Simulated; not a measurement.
# Neighbours in KAuF₄, shell by shell

KAuF₄ in the tetragonal space group I4/mcm, with a = 5.797 Å and c = 11.128 Å. This is the relaxed structure, by LDA.

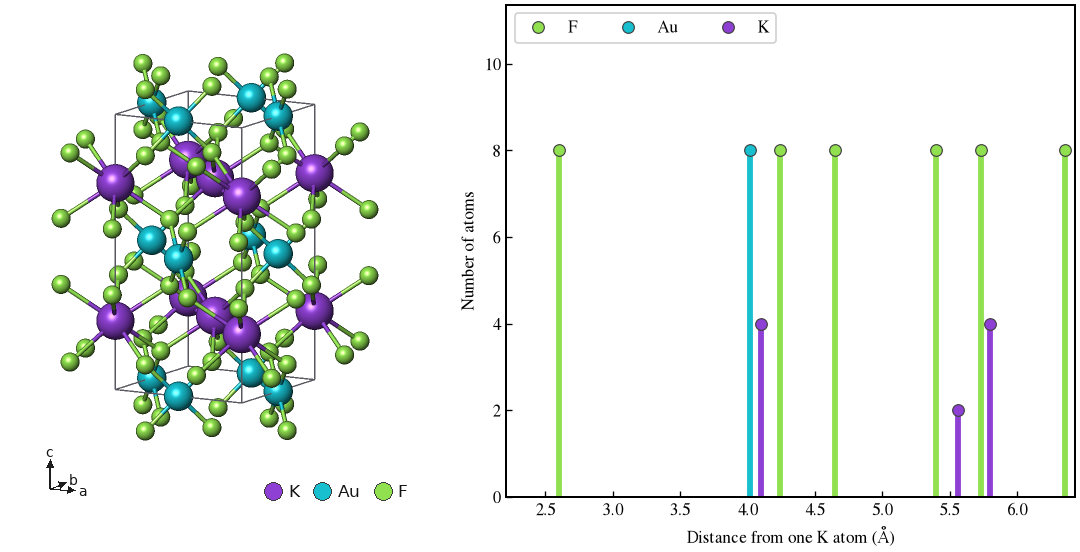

Counting outward from one K, the atoms come in shells: 8 F at 2.60 Å, 8 Au at 4.02 Å, 4 K at 4.10 Å and 8 F at 4.24 Å. A pair distribution function has its peaks at these distances, each broadened by the atoms' motion. The nearest other K atoms lie 4.10 Å away, 1.58 times as far as the first shell.

| distance (Å) | element | atoms |
| --- | --- | --- |
| 2.599 | F | 8 |
| 4.018 | Au | 8 |
| 4.099 | K | 4 |
| 4.241 | F | 8 |
| 4.650 | F | 8 |
| 5.397 | F | 8 |
| 5.564 | K | 2 |
| 5.732 | F | 8 |
| 5.797 | K | 4 |
| 6.353 | F | 8 |

The run says nothing on whether this crystal structure is the stable one.

Run time: 50 s on 4 threads of Arm Neoverse V1, shared host (cell relaxation, LDA, KAuF4, 12 atoms, k-mesh 7×7×7, cutoff 420 eV).
